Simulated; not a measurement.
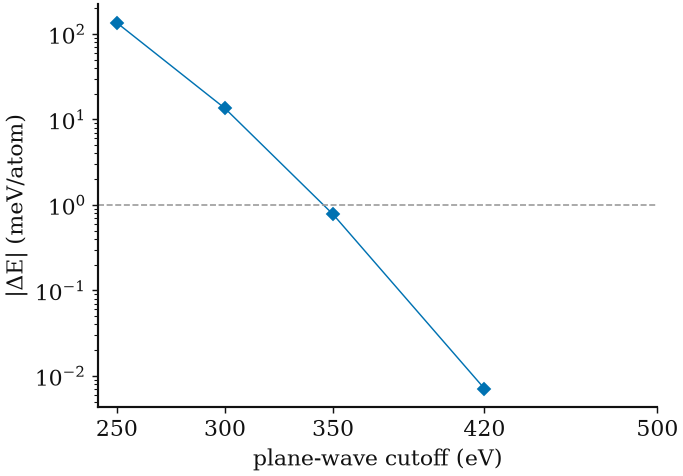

One cell, run at 5 values of the plane-wave cutoff (density cutoff scaled with it).
- system: K (P-1, 2 atoms in the cell)
- method: DFT PBEsol, scalar-relativistic, plane waves, PAW; 10×10×6 k-mesh, Gaussian smearing of 0.1 eV
ΔE is the free energy less its value at the largest setting, 500 eV.
Dashed lines or grey bands mark the tolerance: 1 meV/atom.

> From which setting is the free energy converged to 1 meV/atom?

The free energy is within 1 meV/atom of the largest setting's value from 350 eV on. It is off by 140 meV/atom at 250 eV and 13 meV/atom at 300 eV (always above it). The smaller bases give higher energies, which fall towards the limit as the basis grows.

Cost: 5 timed runs behind this (PBEsol single point; inputs of 2 atoms) took 3.4 to 7.9 s of wall time each (median 5.2 s), on 2 threads (processor not recorded). The program was a development build.
